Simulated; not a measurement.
Run report: Ni₃Ge, geometry relaxation (part 1 of 2)

Ni₃Ge (Pm-3m, 4 atoms in the cell), computed with DFT PBEsol, scalar-relativistic, plane waves, PAW, no spin polarisation.

The structure derives from a Materials Project entry. It belongs to a series of runs on one base structure; here: dispersion relaxed: none. Figures and captions count atoms from 1; the log counts them from 0 in places.

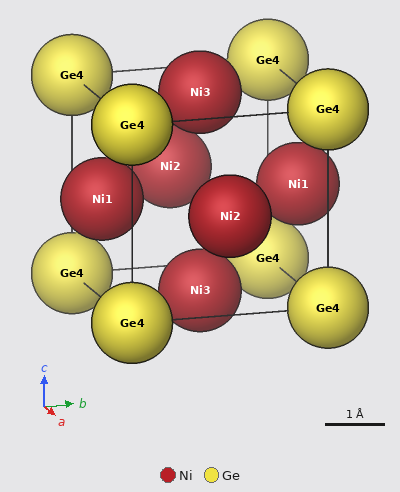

Figure 1. The structure as given in the input (spheres-only view of the cell of the calculation, seen slightly off an axis; atoms are numbered from 1 in the order of the input). An atom can appear more than once, as a periodic image.

### The input
```yaml
crystal:
  lattice:
    - [3.5303341067, 0.0, 0.0]
    - [0.0, 3.5303341067, 0.0]
    - [0.0, 0.0, 3.5303341067]
  atoms:
    - { symbol: Ni, position: [0.5, 0.0, 0.5] }
    - { symbol: Ni, position: [0.0, 0.5, 0.5] }
    - { symbol: Ni, position: [0.5, 0.5, 0.0] }
    - { symbol: Ge, position: [0.0, 0.0, 0.0] }
basis:
  ecutwfc: 420
kpoints:
  mp_grid: { grid: [12, 12, 12] }
hamiltonian:
  xc: pbesol
scf:
  occupations: { method: gaussian, width: 0.1 }
output:
  forces: true
  stress: true
  eigenvalues: true
  write_density: true
  write_potential: true
  elf: true
  volumetric_format: npy
relax:
  adjacent_minimum: "off"
  f_tol: 0.01
  max_steps: 60
  cell: { stress_tol: 0.05 }
```

Run on 1 thread of Intel Xeon @ 2.50GHz (Skylake/Cascade Lake), 189 GiB of memory available, shared host.

Launched with:
```bash
dft run input.yaml --threads 1 --pin off --max-ram 2560MiB --backend cpu --events-out ev --progress --plain --runs-dir out
```

### What the program printed
```
Engine: dft, x86_64-unknown-linux-gnu
Pseudopotentials: kind: paw
Pseudopotential: Ni, paw, valence charge 18, recommended cutoff 420 eV (normal), Ni.paw
Pseudopotential: Ge, paw, valence charge 14, recommended cutoff 420 eV (normal), Ge.paw
Functional definition: PBEsol
  exchange = pbesol_x
  correlation = pbesol_c
Crystal: 4 atoms, lattice volume = 43.999 Å³
Basis set: ecut = 420 eV, 847 PW (Γ), exchange–correlation on 48×48×48 points (8 copies of the dense FFT grid, shifted against one another)
Bands: 41, of which v1, the nominal top of the filled ones, is band 34 counted from 1 (33 counted from 0)
Symmetry: 48 space group operations
Space group: Pm-3m (ITA 221), of the structure as read, at distance tolerance 3.5e-5 Å
k-points: 84 of 1728
Non-local potential: Ni, projectors of the file, l = 0: 3, l = 1: 2, l = 2: 3, l = 3: 1
Non-local potential: Ge, projectors of the file, l = 0: 2, l = 1: 2, l = 2: 3, l = 3: 1
PAW form: soft (Blöchl's): semilocal exchange-correlation on the pseudo side does not see the compensation charge
PAW frozen core: Ni, regenerated for the run's functional, and the local potential with it (the file was generated under x = pbe(κ = 0.804, μ = 0.2195149727645171), c = pbe(β = 0.06672455060314922))
PAW frozen core: Ge, regenerated for the run's functional, and the local potential with it (the file was generated under x = pbe(κ = 0.804, μ = 0.2195149727645171), c = pbe(β = 0.06672455060314922))
PAW one-centre angular grid: Ni, 590 points (default); XC on 64 Gauss nodes
PAW one-centre angular grid: Ge, 590 points (default); XC on 64 Gauss nodes
Initial density: superposition of atomic densities (neutral atoms: chi_scale 0, normalization atom), corrected by the library's trained network
Initial wavefunctions: pseudopotential atomic-orbital guess
Functional: x = pbesol(κ = 0.804, μ = 0.12345679012345678), c = pbesol(β = 0.046)
SCF iter   1: F=—  HF=-21669.811075 eV  |F-HF|=—  |Δ(HF+E_count)|=         —  Δρ=2.01e-2  dr2=9.21e-2  ethr=1.77e-3  ⟨swp⟩=5.6  Hψ=11047  notcnv=0  defer=31
preconditioner: auto → Kerker (q_TF=auto, 2.934 Å⁻¹)  [metal: Δε(μ)=0.028 eV  Ē_g=13.221 eV  σ=0.100 eV  W_gap=0.15  n_scr=18 (ndim 8)  ℏωp=37.1 eV  f_vac=0.000  D(μ)=2.13/eV (n_scr^D=18)]
SCF iter   2: F=—  HF=-21669.794138 eV  |F-HF|=—  |Δ(HF+E_count)|=   1.69e-2  Δρ=4.83e-3  dr2=5.75e-3  ethr=1.36e-4  ⟨swp⟩=2.4  Hψ=6379  notcnv=0  defer=141
SCF iter   3: F=—  HF=-21669.792965 eV  |F-HF|=—  |Δ(HF+E_count)|=   1.17e-3  Δρ=1.45e-3  dr2=6.87e-4  ethr=8.45e-6  ⟨swp⟩=1.6  Hψ=3744  notcnv=0  defer=141
SCF iter   4: F=—  HF=-21669.792726 eV  |F-HF|=—  |Δ(HF+E_count)|=   2.39e-4  Δρ=3.43e-4  dr2=6.85e-5  ethr=1.01e-6  ⟨swp⟩=2.0  Hψ=4653  notcnv=0  defer=141
SCF iter   5: F=—  HF=-21669.792720 eV  |F-HF|=—  |Δ(HF+E_count)|=   5.76e-6  Δρ=2.63e-4  dr2=4.12e-5  ethr=1.01e-7  ⟨swp⟩=2.2  Hψ=4628  notcnv=0  defer=141
SCF iter   6: F=—  HF=-21669.792707 eV  |F-HF|=—  |Δ(HF+E_count)|=   1.30e-5  Δρ=5.57e-5  dr2=2.07e-6  ethr=6.07e-8  ⟨swp⟩=2.0  Hψ=4433  notcnv=0  defer=141
SCF iter   7: F=-21669.792707 eV  HF=-21669.792707 eV  |F-HF|=1.13e-7  |Δ(HF+E_count)|=   1.93e-7  Δρ=1.39e-5  dr2=9.69e-8  ethr=1.47e-10  ⟨swp⟩=10.9  Hψ=25860  notcnv=0
SCF 1 converged in 7 iterations: F = -21669.792707 eV  dr2 = 9.69e-8
  greatest PAW one-centre occupation: 1.001 electrons in one spin orbital (limit 2), on the Ni atom at site 1 (counted from 0), in its partial waves of l = 1
relax step   1: F+E_penalty+E_count = -21669.79270723 eV  Δ(F+E_penalty+E_count) = +0.000e0 eV  max|allowed force component| = 2.595e-28 eV/Å  Δτ_max = 0.0000 Å  P = -0.991 GPa  Ω = 43.999 Å³  (7 SCF iters, dr2 threshold 1.00e-7 eV, accepted)
Crystal: 4 atoms, lattice volume = 43.884 Å³
Initial density: handed on by an earlier stage of this run
Initial wavefunctions: those handed on with the density
iter 1 solved again at ethr=3.06e-8 eV; its pass at ethr=3.10e-3 eV (dr2=2.08e-5 eV) is discarded
SCF iter   1: F=—  HF=-21669.793278 eV  |F-HF|=—  |Δ(HF+E_count)|=         —  Δρ=2.83e-4  dr2=2.40e-5  ethr=3.06e-8  ⟨swp⟩=2.1  Hψ=14067  notcnv=0
preconditioner: auto → Kerker (q_TF=auto, 2.935 Å⁻¹)  [metal: Δε(μ)=0.031 eV  Ē_g=13.278 eV  σ=0.100 eV  W_gap=0.18  n_scr=18 (ndim 8)  ℏωp=37.2 eV  f_vac=0.000  D(μ)=2.06/eV (n_scr^D=18)]
SCF iter   2: F=—  HF=-21669.793264 eV  |F-HF|=—  |Δ(HF+E_count)|=   1.41e-5  Δρ=1.15e-4  dr2=6.72e-6  ethr=3.06e-8  ⟨swp⟩=1.8  Hψ=4271  notcnv=0
SCF iter   3: F=—  HF=-21669.793261 eV  |F-HF|=—  |Δ(HF+E_count)|=   2.05e-6  Δρ=3.84e-5  dr2=1.35e-6  ethr=9.88e-9  ⟨swp⟩=1.9  Hψ=3785  notcnv=0
iter 4 did not close the SCF: its close was put off for the readings that it lacked (scf_convergence_deferred on its scf_iter line)
SCF iter   4: F=-21669.793261 eV  HF=-21669.793261 eV  |F-HF|=3.04e-7  |Δ(HF+E_count)|=   3.81e-7  Δρ=2.64e-5  dr2=3.20e-7  ethr=1.98e-9  ⟨swp⟩=2.1  Hψ=4761  notcnv=0
iter 5 did not close the SCF: its close was put off for the readings that it lacked (scf_convergence_deferred on its scf_iter line)
SCF iter   5: F=-21669.793261 eV  HF=-21669.793261 eV  |F-HF|=1.43e-8  |Δ(HF+E_count)|=   7.51e-8  Δρ=3.47e-6  dr2=6.42e-9  ethr=4.70e-10  ⟨swp⟩=2.0  Hψ=4165  notcnv=0
SCF iter   6: F=-21669.793261 eV  HF=-21669.793261 eV  |F-HF|=9.20e-10  |Δ(HF+E_count)|=   2.42e-9  Δρ=2.97e-6  dr2=1.84e-9  ethr=9.44e-12  ⟨swp⟩=5.6  Hψ=20198  notcnv=0
SCF 2 converged in 6 iterations: F = -21669.793261 eV  dr2 = 1.84e-9
  greatest PAW one-centre occupation: 1.001 electrons in one spin orbital (limit 2), on the Ni atom at site 0 (counted from 0), in its partial waves of l = 1
relax step   2: F+E_penalty+E_count = -21669.79326102 eV  Δ(F+E_penalty+E_count) = -5.538e-4 eV  max|allowed force component| = 2.958e-29 eV/Å  Δτ_max = 0.0000 Å  P = -0.428 GPa  Ω = 43.884 Å³  energy of the carried Pulay correction = +4.320e-5 eV  (6 SCF iters, dr2 threshold 4.00e-7 eV, accepted)
Crystal: 4 atoms, lattice volume = 43.797 Å³
iter 1 solved again at ethr=1.67e-8 eV; its pass at ethr=3.10e-3 eV (dr2=1.13e-5 eV) is discarded
SCF iter   1: F=—  HF=-21669.793421 eV  |F-HF|=—  |Δ(HF+E_count)|=         —  Δρ=2.15e-4  dr2=1.33e-5  ethr=1.67e-8  ⟨swp⟩=2.1  Hψ=14089  notcnv=0
preconditioner: auto → Kerker (q_TF=auto, 2.936 Å⁻¹)  [metal: Δε(μ)=0.031 eV  Ē_g=13.294 eV  σ=0.100 eV  W_gap=0.17  n_scr=18 (ndim 8)  ℏωp=37.2 eV  f_vac=0.000  D(μ)=2.06/eV (n_scr^D=18)]
SCF iter   2: F=—  HF=-21669.793410 eV  |F-HF|=—  |Δ(HF+E_count)|=   1.07e-5  Δρ=8.50e-5  dr2=3.47e-6  ethr=1.67e-8  ⟨swp⟩=2.0  Hψ=4186  notcnv=0
SCF iter   3: F=—  HF=-21669.793409 eV  |F-HF|=—  |Δ(HF+E_count)|=   1.03e-6  Δρ=2.79e-5  dr2=6.87e-7  ethr=5.11e-9  ⟨swp⟩=2.0  Hψ=3864  notcnv=0
iter 4 did not close the SCF: its close was put off for the readings that it lacked (scf_convergence_deferred on its scf_iter line)
SCF iter   4: F=-21669.793409 eV  HF=-21669.793409 eV  |F-HF|=1.55e-7  |Δ(HF+E_count)|=   1.95e-7  Δρ=1.91e-5  dr2=1.65e-7  ethr=1.01e-9  ⟨swp⟩=2.1  Hψ=4665  notcnv=0
iter 5 did not close the SCF: its close was put off for the readings that it lacked (scf_convergence_deferred on its scf_iter line)
SCF iter   5: F=-21669.793409 eV  HF=-21669.793409 eV  |F-HF|=4.80e-9  |Δ(HF+E_count)|=   3.53e-8  Δρ=2.29e-6  dr2=2.47e-9  ethr=2.43e-10  ⟨swp⟩=2.0  Hψ=4338  notcnv=0
SCF iter   6: F=-21669.793409 eV  HF=-21669.793409 eV  |F-HF|=1.02e-9  |Δ(HF+E_count)|=  5.24e-10  Δρ=2.01e-6  dr2=9.17e-10  ethr=3.64e-12  ⟨swp⟩=5.1  Hψ=19522  notcnv=0
SCF 3 converged in 6 iterations: F = -21669.793409 eV  dr2 = 9.17e-10
relax step   3: F+E_penalty+E_count = -21669.79340918 eV  Δ(F+E_penalty+E_count) = -1.482e-4 eV  max|allowed force component| = 1.841e-29 eV/Å  Δτ_max = 0.0000 Å  P = +0.004 GPa  Ω = 43.797 Å³  energy of the carried Pulay correction = +7.595e-5 eV  (6 SCF iters, dr2 threshold 4.00e-7 eV, accepted)
Initial wavefunctions: pseudopotential atomic-orbital guess (no wavefunctions were taken with the density)
iter 1 solved again at ethr=2.96e-8 eV; its pass at ethr=3.10e-3 eV (dr2=2.02e-5 eV) is discarded
SCF iter   1: F=—  HF=-21669.793350 eV  |F-HF|=—  |Δ(HF+E_count)|=         —  Δρ=6.14e-6  dr2=2.36e-9  ethr=2.96e-8  ⟨swp⟩=3.1  Hψ=21203  notcnv=0
preconditioner: auto → Kerker (q_TF=auto, 2.936 Å⁻¹)  [metal: Δε(μ)=0.031 eV  Ē_g=13.295 eV  σ=0.100 eV  W_gap=0.17  n_scr=18 (ndim 8)  ℏωp=37.2 eV  f_vac=0.000  D(μ)=2.06/eV (n_scr^D=18)]
SCF iter   2: F=—  HF=-21669.793343 eV  |F-HF|=—  |Δ(HF+E_count)|=   6.86e-6  Δρ=4.39e-6  dr2=3.82e-9  ethr=3.47e-12  ⟨swp⟩=3.1  Hψ=7273  notcnv=0
SCF iter   3: F=—  HF=-21669.793343 eV  |F-HF|=—  |Δ(HF+E_count)|=  1.02e-10  Δρ=1.71e-6  dr2=5.48e-10  ethr=3.47e-12  ⟨swp⟩=1.0  Hψ=3448  notcnv=0
iter 4 did not close the SCF: its close was put off for the readings that it lacked (scf_convergence_deferred on its scf_iter line)
SCF iter   4: F=-21669.793343 eV  HF=-21669.793343 eV  |F-HF|=1.46e-11  |Δ(HF+E_count)|=  1.16e-10  Δρ=3.45e-7  dr2=3.75e-11  ethr=1.00e-12  ⟨swp⟩=2.0  Hψ=4636  notcnv=0
iter 5 did not close the SCF: its close was put off for the readings that it lacked (scf_convergence_deferred on its scf_iter line)
SCF iter   5: F=-21669.793343 eV  HF=-21669.793343 eV  |F-HF|=7.28e-12  |Δ(HF+E_count)|=  7.28e-12  Δρ=8.11e-8  dr2=2.83e-12  ethr=1.00e-12  ⟨swp⟩=1.0  Hψ=3444  notcnv=0
iter 6 did not close the SCF: its close was put off for the readings that it lacked (scf_convergence_deferred on its scf_iter line)
SCF iter   6: F=-21669.793343 eV  HF=-21669.793343 eV  |F-HF|=0.00e0  |Δ(HF+E_count)|=  7.28e-12  Δρ=4.88e-8  dr2=1.39e-12  ethr=1.00e-12  ⟨swp⟩=1.0  Hψ=3444  notcnv=0
iter 7 did not close the SCF: its close was put off for the readings that it lacked (scf_convergence_deferred on its scf_iter line)
SCF iter   7: F=-21669.793343 eV  HF=-21669.793343 eV  |F-HF|=3.64e-12  |Δ(HF+E_count)|=  3.64e-12  Δρ=1.41e-8  dr2=1.66e-13  ethr=1.00e-12  ⟨swp⟩=1.0  Hψ=3444  notcnv=0
SCF iter   8: F=-21669.793343 eV  HF=-21669.793343 eV  |F-HF|=7.28e-12  |Δ(HF+E_count)|=  3.64e-12  Δρ=3.64e-9  dr2=8.89e-15  ethr=1.00e-12  ⟨swp⟩=3.0  Hψ=12429  notcnv=0
SCF 4 converged in 8 iterations: F = -21669.793343 eV  dr2 = 8.89e-15
  greatest PAW one-centre occupation: 1.001 electrons in one spin orbital (limit 2), on the Ni atom at site 2 (counted from 0), in its partial waves of l = 1
relax step   4: F+E_penalty+E_count = -21669.79334312 eV  Δ(F+E_penalty+E_count) = +6.606e-5 eV  max|allowed force component| = 7.363e-30 eV/Å  Δτ_max = 0.0000 Å  P = +0.006 GPa  Ω = 43.797 Å³  stress off target by 6.29e-3 GPa  SCF on the basis re-selected at this cell (its energy is not comparable with the rows above)  (8 SCF iters)
```

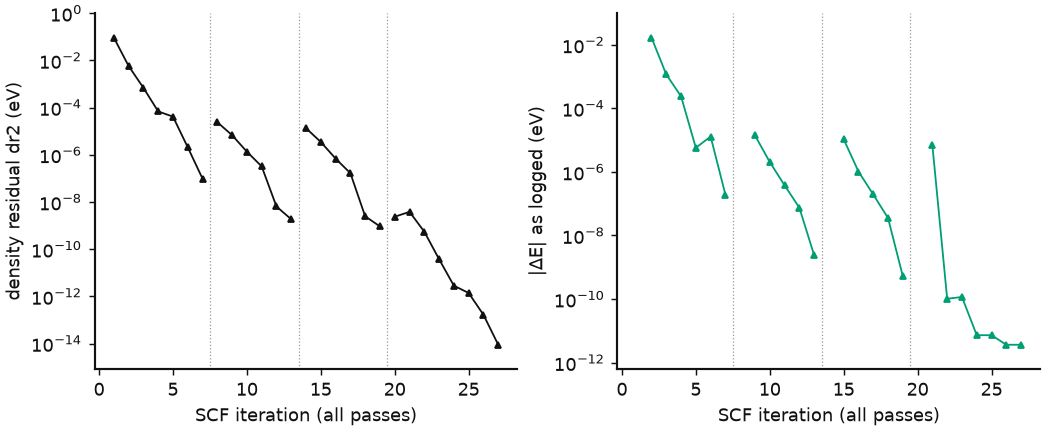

Figure 2. Convergence of the self-consistent field: density residual dr2 and size of the energy change against the SCF iteration. The dotted lines part the SCF passes of the relaxation: geometry steps, rejected trials and re-solves on a re-selected basis. The passes take 7, 6, 6 and 8 iterations.

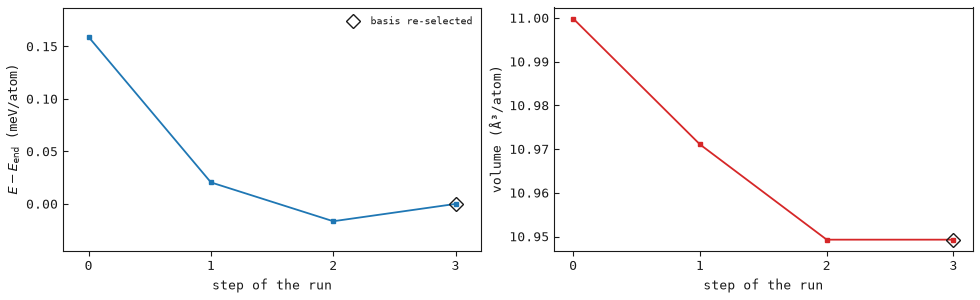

Figure 3. Progress of the relaxation, step by step (the first geometry is step 0 here and step 1 in the log). After 2 geometry steps the energy has fallen by 0.2 meV per atom. All forces vanish by symmetry, so only the cell relaxes. Pressure: −0.99 GPa at the start and 0.01 GPa at the end. The atoms keep their places relative to the cell (all moves are under 0.005 Å). Cell: a = b = c 3.530 → 3.525 Å (−0.2 %). Volume −0.5 %. The space group stays Pm-3m (No. 221). A last SCF at the same geometry on a re-selected plane-wave basis shifts the energy by +0.0 meV per atom.

The PBEsol cell relaxation behind this (4 atoms in its input) needed 65 s (wall time) on one thread of Intel Xeon at 2.5 GHz (Skylake/Cascade Lake). The machine was shared with other jobs. The program was a development build.
